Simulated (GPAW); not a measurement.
**A GW run on CaGaSiH (P3m1) in GPAW, with inputs changed**

What do changed inputs do to GW on CaGaSiH (P3m1)?

Method: LDA and many-body steps on it, plane waves, in GPAW 26.7.0.

## (1) The starting structure

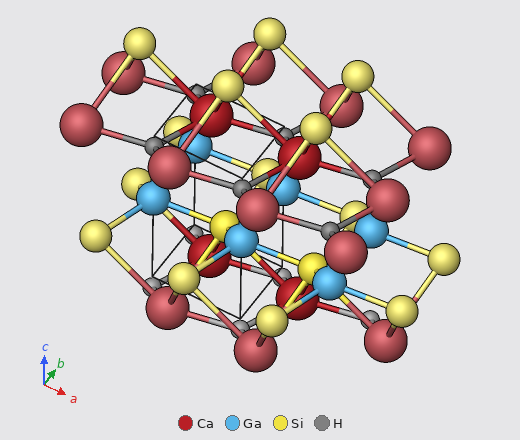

The cell as given, slightly off an axis (calcium red, gallium blue, silicon yellow, hydrogen grey). 2×1×1 cells are drawn. Some periodic images of atoms are drawn too.

Coordinates:

```xyz
4
Lattice="4.0911 0.0000 0.0000 -2.0455 3.5430 0.0000 0.0000 0.0000 4.7628" Properties=species:S:1:pos:R:3 pbc="T T T"
Ca    0.0000    2.3620    0.0000
Ga    0.0000    0.0000    2.6519
Si    2.0455    1.1810    2.0656
H     0.0000    0.0000    4.4056
```

The cell and positions come from the Crystallography Open Database and are kept as given unless a step says otherwise.

## (2) Base

This step: GPAW 26.7.0; G0W0 on LDA, plane waves, PAW.

G0W0 replaces the xc potential by the self-energy, built once from these orbitals. Only a window of levels is corrected, while the sums run over the empty bands that the input names.

The input, run.py:

```python
import json
import numpy as np
from gpaw.mpi import world
from gpaw.response.g0w0 import G0W0

gw = G0W0('full.gpw',
    filename='gw',
    kpts=[0, 1, 4],
    bands=(7, 11),
    ecut=39,
    nbands=38,
    integrate_gamma='WS',
    ppa=True)
gw.calculate()
res = {mode: {k: v for k, v in r.items() if k != 'sigma_eskwn'}
       for mode, r in gw.all_results.items()}

if world.rank == 0:
    with open('result.json', 'w') as f:
        json.dump(res, f, default=lambda x: x.tolist())
```

On the command line:

```
$ mpirun -n 4 gpaw python run.py
```

Numbers of over 12 decimals in the logs are rounded to 6 here.

Output:

```text
Using integrator: PointIntegrator
FrequencyGridDescriptor(from 0.000+0.000j to 0.000+27.211j eV, 2 points)
Nonperiodic BCs:  [False False False]
Using integrator: PointIntegrator
FrequencyGridDescriptor(from 0.000+0.000j to 0.000+27.211j eV, 2 points)
Nonperiodic BCs:  [False False False]
  ___  _ _ _
 |   || | | |
 | | || | | |
 |__ ||_____|
 |___|

BZ k-points: Symmetries present (total): 6

  [... matrices ...]
18 k-points: 3 x 3 x 2 Monkhorst-Pack grid + [0.000000,0.000000,1/4]
6 k-points in the irreducible part of the Brillouin zone
       k-points in crystal coordinates                weights
   0:     0.00000000    0.00000000    0.00000000          1/18
   1:     0.00000000    0.00000000    0.50000000          1/18
   2:     0.33333333    0.00000000    0.00000000          6/18
   3:     0.33333333    0.00000000    0.50000000          6/18
   4:     0.33333333    0.33333333    0.00000000          2/18
   5:     0.33333333    0.33333333    0.50000000          2/18

Distributing spins, k-points and bands (1 x 3 x 4) over 4 processes
Number of blocks: 1

Quasi particle states:
k-points (IBZ indices): [0, 1, 4]
Band range: (7, 11)
  [... matrices ...]
Computational parameters:
Plane wave cut-off: 39 eV
Number of bands: 38
Coulomb cutoff: None
Broadening: 0.1 eV

fxc modes: GW
Kernel: RPA
Using Godby-Needs plasmon-pole approximation:
  Fitting energy: i*E0, E0 = 1.000 Hartree
Summing all q:

Calculating screened Coulomb potential
No Coulomb truncation
FrequencyGridDescriptor(from 0.000+0.000j to 0.000+27.211j eV, 2 points)
Removing empty qpoint cache files...

Calculating chi0 body with:
    Ground state adapter containing:
    Number of spins: 1
    Number of kpoints: 18
    Number of irreducible kpoints: 6
    Number of completely occupied states: 9
    Number of partially occupied states: 9
    Occupied states memory: 2.1357421875 M / cpu

    Linear response parametrization:
    q_c: [0.0, 0.0, 0.0]
    Number of frequency points: 2
    Planewave cutoff: 39.0
    Number of bands: 38
    Number of planewaves: 41
    Broadening (eta): 1e-06
    comm.size: 4
    kncomm.size: 4
    blockcomm.size: 1

    Memory estimate of potentially large arrays:
        chi0_wGG: 0.051300 M / cpu
Integrating chi0 body.

Symmetries of q_c:
    Direct symmetries (Uq -> q): 6
    Indirect symmetries (TUq -> q): 6
In total 12 allowed symmetries.

  [... matrices ...]
6 groups of equivalent kpoints. 66.666667% reduction.

Integral kind: response function
Integrating chi0 head and wings.

Symmetries of q_c:
    Direct symmetries (Uq -> q): 6
    Indirect symmetries (TUq -> q): 6
In total 12 allowed symmetries.

  [... matrices ...]
6 groups of equivalent kpoints. 66.666667% reduction.

Integral kind: response function wings

Calculating chi0 body with:
    Ground state adapter containing:
    Number of spins: 1
    Number of kpoints: 18
    Number of irreducible kpoints: 6
    Number of completely occupied states: 9
    Number of partially occupied states: 9
    Occupied states memory: 2.1357421875 M / cpu

[... the further q-points ...]

Results:
f:      Occupation numbers
eps:     KS-eigenvalues [eV]
vxc:     KS vxc [eV]
exx:     Exact exchange [eV]
sigma:   Self-energies [eV]
dsigma:  Self-energy derivatives
Z:       Renormalization factors
qp:      QP-energies [eV]

k-point 0 (0): (0.000, 0.000, 0.000)                GW
band       f     eps     vxc     exx   sigma  dsigma       Z      qp
                                                                   GW
   7   1.000   4.714 -12.885 -13.902   1.654  -0.279   0.782   5.212
   8   1.000   4.714 -12.885 -13.902   1.654  -0.279   0.782   5.212
   9   0.000   6.558 -12.732  -8.047  -3.361  -0.275   0.785   7.597
  10   0.000   8.407 -12.412  -7.269  -3.791  -0.282   0.780   9.462

k-point 1 (1): (0.000, 0.000, 0.500)                GW
band       f     eps     vxc     exx   sigma  dsigma       Z      qp
                                                                   GW
   7   1.000   5.273 -13.305 -14.490   1.754  -0.275   0.784   5.719
   8   1.000   5.611 -12.085 -12.887   1.262  -0.279   0.782   5.971
[...]
k-point 2 (4): (0.333, 0.333, 0.000)                GW
band       f     eps     vxc     exx   sigma  dsigma       Z      qp
                                                                   GW
[...]
8   1.000   4.600 -11.932 -12.610   1.279  -0.291   0.774   5.065
   9   0.000   5.942 -11.917  -7.551  -3.121  -0.266   0.790   6.925
  10   0.000   7.628 -11.968  -6.389  -4.079  -0.275   0.785   8.805
```

Wall time 8 s (4 MPI ranks of Arm Neoverse V1, shared host); peak memory 1.1 GiB; 32 s of CPU time.

Numbers from this step:

| Quantity | Value |
| --- | --- |
| G0W0 gap on the points computed | 0.9543 eV |
| least direct G0W0 gap on the computed points | 1.860 eV |
| Z at the valence top | 0.7817 |
| Z at the conduction bottom | 0.7898 |
| starting gap on the mesh | 0.3314 eV |
| k of the valence top | 0, 0, 0.5 |
| k of the conduction bottom | 0.3333, 0.3333, 0 |

The gap on the mesh goes from 0.33 eV to 0.95 eV, a correction of +0.62 eV.

## (3) Treatment of q = 0

Edit run.py of step 2 so:

```diff
@@ -9,5 +9,5 @@
     bands=(7, 11),
-    ecut=39,
-    nbands=38,
-    integrate_gamma='WS',
+    ecut=52,
+    nbands=58,
+    integrate_gamma='1BZ',
     ppa=True)
```

On the command line:

```
$ mpirun -n 4 gpaw python run.py
```

Output:

```text
Using integrator: PointIntegrator
FrequencyGridDescriptor(from 0.000+0.000j to 0.000+27.211j eV, 2 points)
Nonperiodic BCs:  [False False False]
Using integrator: PointIntegrator
FrequencyGridDescriptor(from 0.000+0.000j to 0.000+27.211j eV, 2 points)
Nonperiodic BCs:  [False False False]
  ___  _ _ _
 |   || | | |
 | | || | | |
 |__ ||_____|
 |___|

BZ k-points: Symmetries present (total): 6

  [... matrices ...]
18 k-points: 3 x 3 x 2 Monkhorst-Pack grid + [0.000000,0.000000,1/4]
6 k-points in the irreducible part of the Brillouin zone
       k-points in crystal coordinates                weights
   0:     0.00000000    0.00000000    0.00000000          1/18
   1:     0.00000000    0.00000000    0.50000000          1/18
   2:     0.33333333    0.00000000    0.00000000          6/18
   3:     0.33333333    0.00000000    0.50000000          6/18
   4:     0.33333333    0.33333333    0.00000000          2/18
   5:     0.33333333    0.33333333    0.50000000          2/18

Distributing spins, k-points and bands (1 x 3 x 4) over 4 processes
Number of blocks: 1

Quasi particle states:
k-points (IBZ indices): [0, 1, 4]
Band range: (7, 11)
  [... matrices ...]
Computational parameters:
Plane wave cut-off: 52 eV
Number of bands: 58
Coulomb cutoff: None
Broadening: 0.1 eV

fxc modes: GW
Kernel: RPA
Using Godby-Needs plasmon-pole approximation:
  Fitting energy: i*E0, E0 = 1.000 Hartree
Summing all q:

Calculating screened Coulomb potential
No Coulomb truncation
FrequencyGridDescriptor(from 0.000+0.000j to 0.000+27.211j eV, 2 points)
Removing empty qpoint cache files...

Calculating chi0 body with:
    Ground state adapter containing:
    Number of spins: 1
    Number of kpoints: 18
    Number of irreducible kpoints: 6
    Number of completely occupied states: 9
[...]
Memory estimate of potentially large arrays:
        chi0_wGG: 0.106232 M / cpu
Integrating chi0 body.

Symmetries of q_c:
    Direct symmetries (Uq -> q): 6
    Indirect symmetries (TUq -> q): 6
In total 12 allowed symmetries.

  [... matrices ...]
6 groups of equivalent kpoints. 66.666667% reduction.

Integral kind: response function
Integrating chi0 head and wings.

Symmetries of q_c:
    Direct symmetries (Uq -> q): 6
    Indirect symmetries (TUq -> q): 6
In total 12 allowed symmetries.

  [... matrices ...]
6 groups of equivalent kpoints. 66.666667% reduction.

Integral kind: response function wings

Calculating chi0 body with:
    Ground state adapter containing:
    Number of spins: 1
    Number of kpoints: 18
    Number of irreducible kpoints: 6
    Number of completely occupied states: 9
    Number of partially occupied states: 9
    Occupied states memory: 2.1357421875 M / cpu

[... the further q-points ...]

Results:
f:      Occupation numbers
eps:     KS-eigenvalues [eV]
vxc:     KS vxc [eV]
exx:     Exact exchange [eV]
sigma:   Self-energies [eV]
dsigma:  Self-energy derivatives
Z:       Renormalization factors
qp:      QP-energies [eV]

k-point 0 (0): (0.000, 0.000, 0.000)                GW
band       f     eps     vxc     exx   sigma  dsigma       Z      qp
                                                                   GW
   7   1.000   4.714 -12.885 -13.902   1.298  -0.289   0.776   4.932
   8   1.000   4.714 -12.885 -13.902   1.307  -0.289   0.776   4.939
   9   0.000   6.558 -12.732  -8.047  -3.687  -0.284   0.779   7.336
[...]
k-point 1 (1): (0.000, 0.000, 0.500)                GW
band       f     eps     vxc     exx   sigma  dsigma       Z      qp
                                                                   GW
[...]
k-point 2 (4): (0.333, 0.333, 0.000)                GW
band       f     eps     vxc     exx   sigma  dsigma       Z      qp
                                                                   GW
[...]
9   0.000   5.942 -11.917  -7.551  -3.413  -0.273   0.785   6.690
  10   0.000   7.628 -11.968  -6.389  -4.363  -0.281   0.781   8.578
```

Elapsed: 2.4 min, on 4 MPI ranks; peak memory 1.3 GiB; 9.5 min of CPU time.

Numbers from this step:

* G0W0 gap on the points computed: 0.9545 eV
* least direct G0W0 gap on the computed points: 1.851 eV
* Z at the valence top: 0.7750
* Z at the conduction bottom: 0.7853
* starting gap on the mesh: 0.3314 eV
* k of the valence top: 0, 0, 0.5
* k of the conduction bottom: 0.3333, 0.3333, 0

Against G0W0 in GPAW (3×3×2 mesh, 38 bands, screening to 39 eV, Godby-Needs plasmon pole), the gap moves by +0.0002 eV.

## (4) Unknown kernel

This step: G0W0 with a vertex from the B3LYP kernel on LDA, plane waves, PAW.

Edit run.py of step 3 so:

```diff
@@ -11,4 +11,5 @@
     nbands=58,
-    integrate_gamma='1BZ',
-    ppa=True)
+    integrate_gamma='WS',
+    ppa=True,
+    xc='B3LYP')
 gw.calculate()
```

On the command line:

```
$ mpirun -n 4 gpaw python run.py
```

Output:

```text
Using integrator: PointIntegrator
FrequencyGridDescriptor(from 0.000+0.000j to 0.000+27.211j eV, 2 points)
Nonperiodic BCs:  [False False False]
Using integrator: PointIntegrator
FrequencyGridDescriptor(from 0.000+0.000j to 0.000+27.211j eV, 2 points)
Nonperiodic BCs:  [False False False]

--- the script ended with ---
AttributeError: 'XCFlags' object has no attribute 'xc'
```

Elapsed: 12 s, on 4 MPI ranks; peak memory 0.56 GiB.

The run stopped with an error after 12 s.

The program's words: AttributeError: 'XCFlags' object has no attribute 'xc'

The fault put into this input: unknown kernel.

## (5) Side by side

Times are wall times on 4 MPI ranks of Arm Neoverse V1, shared host, good to a factor of about two.

| run | mesh | bands | screening cutoff (eV) | DFT gap (eV) | gap on the mesh (eV) | direct (eV) | time |
| --- | --- | --- | --- | --- | --- | --- | --- |
| base | 3×3×2 | 38 | 39 | 0.331 | 0.954 | 1.860 | 8 s |
| treatment of q = 0 | 3×3×2 | 58 | 52 | 0.331 | 0.954 | 1.851 | 2.4 min |

## (6) Summary of results

```json
{
  "base": "0.954 eV",
  "treatment of q = 0": "0.954 eV",
  "known limits": "not at the basis limit; no spin-orbit coupling; coarse k mesh"
}
```

What this shows: Treatment of q = 0: no change against base (keys changed: ecut_chi, nbands and integrate_gamma; the shift is their joint effect). Bands and cutoff are finite, so the gap is not at the basis limit. The miss can reach some tenths of an eV and take either sign; the mesh is an error of its own. These stock PAW sets were not made for GW; the filled d or f shell of Ga lies in the frozen core, which bears on start and correction. In the G0W0 runs levels were corrected at 3 k points alone, so a gap called «on the mesh» is the least over those, and an edge elsewhere would be missed. A denser mesh or path gives a starting gap of 0.13 eV: the GW mesh misses a band edge, so its gaps are not the fundamental one. The 3×3×2 mesh is coarse for this cell, which bears on the long-range parts of exchange and screening. The many-body steps are scalar-relativistic: spin-orbit coupling is not in them.

[Paths, hosts, dates, memory and timing lines, banners, echoed tables and standing remarks are left out of the program output.]

[Logs are printed without paths, hosts, clocks, repeated set-up lines and the standing remarks that a program may print on its own settings, such as how far it seeks lower states.]

[Runs of the session that timed out or met a known fault of the program may be left out.]

[Hosts, paths, dates, database ids (printed as entryN), source tags and the programs' standing remarks are cut or masked in the printed files.]
